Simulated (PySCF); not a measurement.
**M06-L/def2-TZVPPD run of HBS (hydrogen boron sulfide)**

Aim: the energy change on altering one bond length of HBS (hydrogen boron sulfide) at M06-L/def2-TZVPPD, from 2 runs. Input form: a Python script.

Program for the calculation: PySCF 2.14.0.

1 further run of the same task is left out (set aside as unsound or not needed). Runs told in other sessions of the task aren't counted.

### Step 1. Starting point

HBS: 3 atoms, total charge 0, spin state singlet. As SMILES, `B=S`. The coordinates come from a GFN2-xTB relaxation.

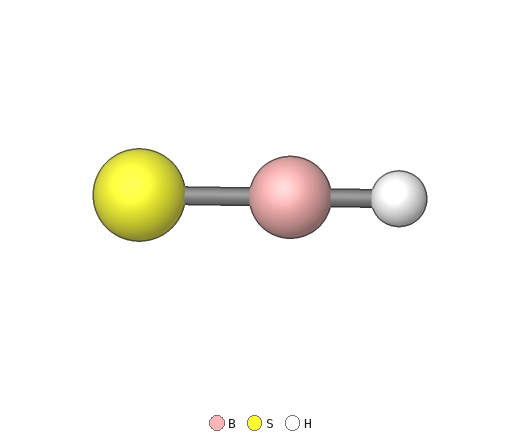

The structure, seen from a chosen angle (boron pink, sulfur yellow, hydrogen white).

### Step 2. A single-point energy at M06-L/def2-TZVPPD

Contents of calc.py:

```python
from pyscf import gto, dft

system = gto.M(
    atom='B -0.041030 -0.016100 0.142540; S 0.395320 0.146510 -1.379660; H -0.354300 -0.130410 1.237110',
    basis='def2-tzvppd',
    charge=0,
    verbose=4,
    spin=0,
    max_memory=1860,
)

myscf = dft.RKS(system)
myscf.xc = 'm06-l'
myscf.grids.level = 5
myscf.conv_tol = 1e-10
myscf.kernel()
if not myscf.converged:
    myscf = myscf.newton().run(myscf.mo_coeff, myscf.mo_occ)

e_final = myscf.e_tot
print('E(%s) = %.9f' % ('M06-L', e_final))
```

On the command line:

```
OMP_NUM_THREADS=1 python calc.py
```

The program printed:

```text
PySCF version 2.14.0

[INPUT] num. atoms = 3
[INPUT] num. electrons = 22
[INPUT] charge = 0
[INPUT] spin (= nelec alpha-beta = 2S) = 0
[INPUT] symmetry False subgroup None
[INPUT] Mole.unit = angstrom
[INPUT] Symbol           X                Y                Z      unit          X                Y                Z       unit  Magmom
[INPUT]  1 B     -0.041030000000  -0.016100000000   0.142540000000 AA   -0.077535462891  -0.030424590605   0.269361561796 Bohr   0.0
[INPUT]  2 S      0.395320000000   0.146510000000  -1.379660000000 AA    0.747046531563   0.276863774510  -2.607179545017 Bohr   0.0
[INPUT]  3 H     -0.354300000000  -0.130410000000   1.237110000000 AA   -0.669529965933  -0.246439183905   2.337799085961 Bohr   0.0

nuclear repulsion = 32.0014586742696
number of shells = 37
number of NR pGTOs = 143
number of NR cGTOs = 105
basis = def2-tzvppd
ecp = {}

******** <class 'pyscf.dft.rks.RKS'> ********
method = RKS
initial guess = minao
damping factor = 0
level_shift factor = 0
DIIS = <class 'pyscf.scf.diis.CDIIS'>
diis_start_cycle = 1
diis_space = 8
diis_damp = 0
SCF conv_tol = 1e-10
SCF conv_tol_grad = None
SCF max_cycles = 50
direct_scf = True
direct_scf_tol = 1e-13
XC library pyscf.dft.libxc version 7.0.0
    S. Lehtola, C. Steigemann, M. J.T. Oliveira, and M. A.L. Marques.,  SoftwareX 7, 1–5 (2018)
XC functionals = m06-l
    Y. Zhao and D. G. Truhlar.,  Theor. Chem. Acc. 120, 215 (2008)
radial grids:
    Treutler-Ahlrichs [JCP 102, 346 (1995); DOI:10.1063/1.469408] (M4) radial grids

becke partition: Becke, JCP 88, 2547 (1988); DOI:10.1063/1.454033
pruning grids: <function nwchem_prune>
grids dens level: 5
symmetrized grids: False
atomic radii adjust function: <function treutler_atomic_radii_adjust>
small_rho_cutoff = 0
Set gradient conv threshold to 1e-05
Initial guess from minao.
tot grids = 109752
init E= -423.7411302828
  HOMO = -0.340495973790547  LUMO = -0.106689176949688  gap/eV = 6.36221
cycle= 1 E= -423.647907211038  delta_E= 0.0932  |g|= 0.259  |ddm|= 1.69
  HOMO = -0.234697431780221  LUMO = -0.0431210025862269  gap/eV = 5.21306
cycle= 2 E= -423.649141373396  delta_E= -0.00123  |g|= 0.256  |ddm|= 1.31
  HOMO = -0.280709889006063  LUMO = -0.0650603632821725  gap/eV = 5.86812
cycle= 3 E= -423.665262836141  delta_E= -0.0161  |g|= 0.039  |ddm|= 0.387
  HOMO = -0.279201216821648  LUMO = -0.0676487624516894  gap/eV = 5.75664
cycle= 4 E= -423.664864659504  delta_E= 0.000398  |g|= 0.0494  |ddm|= 0.0704
  HOMO = -0.280346373369231  LUMO = -0.0664387380062349  gap/eV = 5.82072
cycle= 5 E= -423.665682719513  delta_E= -0.000818  |g|= 0.00477  |ddm|= 0.0395
  HOMO = -0.280153516286529  LUMO = -0.0664240064820708  gap/eV = 5.81588
cycle= 6 E= -423.665689668844  delta_E= -6.95e-06  |g|= 0.000736  |ddm|= 0.0143
  HOMO = -0.280152933029053  LUMO = -0.0664331983729625  gap/eV = 5.81561
cycle= 7 E= -423.665689776349  delta_E= -1.08e-07  |g|= 0.000108  |ddm|= 0.0027
  HOMO = -0.280170777958687  LUMO = -0.0664452941435705  gap/eV = 5.81577
cycle= 8 E= -423.665689779876  delta_E= -3.53e-09  |g|= 1.6e-05  |ddm|= 0.000527
  HOMO = -0.280168907290673  LUMO = -0.0664424271364095  gap/eV = 5.81579
cycle= 9 E= -423.665689779964  delta_E= -8.79e-11  |g|= 5.04e-06  |ddm|= 0.000231
  HOMO = -0.280169838856634  LUMO = -0.0664439211032547  gap/eV = 5.81578
Extra cycle  E= -423.665689779936  delta_E= 2.74e-11  |g|= 9.97e-06  |ddm|= 3.03e-05
converged SCF energy = -423.665689779936
E(M06-L) = -423.665689780
```

Run time: 17 s. Hardware: 1 thread of Arm Neoverse V1, shared host; peak memory 0.56 GiB.

### Step 3. The distorted shape

Contents of input.xyz:

```xyz
3

B      0.005967     0.001049    -0.021667
S      0.442317     0.163659    -1.543867
H     -0.354300    -0.130410     1.237110
```

Contents of calc.py:

```python
from pyscf import gto, dft

system = gto.Mole()
system.atom = 'input.xyz'
system.verbose = 3
system.basis = 'def2-tzvppd'
system.max_memory = 1860
system.charge = 0
system.build()

myscf = dft.RKS(system)
myscf.xc = 'm06-l'
myscf.conv_tol = 1e-10
myscf.grids.level = 5
myscf.kernel()
if not myscf.converged:
    myscf = myscf.newton().run(myscf.mo_coeff, myscf.mo_occ)

energy = myscf.e_tot
print('E(%s) = %.9f' % ('M06-L', energy))
```

On the command line:

```
OMP_NUM_THREADS=1 python calc.py
```

The program printed:

```text
converged SCF energy = -423.65702921165
E(M06-L) = -423.657029212
```

It took 17 s on 1 thread of Arm Neoverse V1, shared host; peak memory 0.56 GiB.

### Step 4. What came out

At M06-L/def2-TZVPPD:

| quantity | value |
| --- | --- |
| first shape: total energy | -423.66569 Eh |
| first shape: dipole moment | 1.22 D |
| first shape: HOMO energy | -7.62 eV |
| first shape: LUMO energy | -1.81 eV |
| first shape: HOMO–LUMO gap | 5.82 eV |
| distorted shape: total energy | -423.65703 Eh |
| distorted shape: dipole moment | 1.11 D |
| distorted shape: HOMO energy | -7.68 eV |
| distorted shape: LUMO energy | -1.84 eV |
| distorted shape: HOMO–LUMO gap | 5.83 eV |
| energy change with the B1–H3 bond stretched from 1.144 to 1.316 Å | 0.236 eV |

**Reading.** With the B1–H3 bond stretched from 1.144 to 1.316 Å the energy rises by 0.24 eV (5.4 kcal/mol). The first shape isn't relaxed at this level, so the change isn't measured from a minimum. Mulliken charges (distorted shape) run from -0.62 on S2 to +0.44 on B1; in a basis this large or diffuse they mean little.
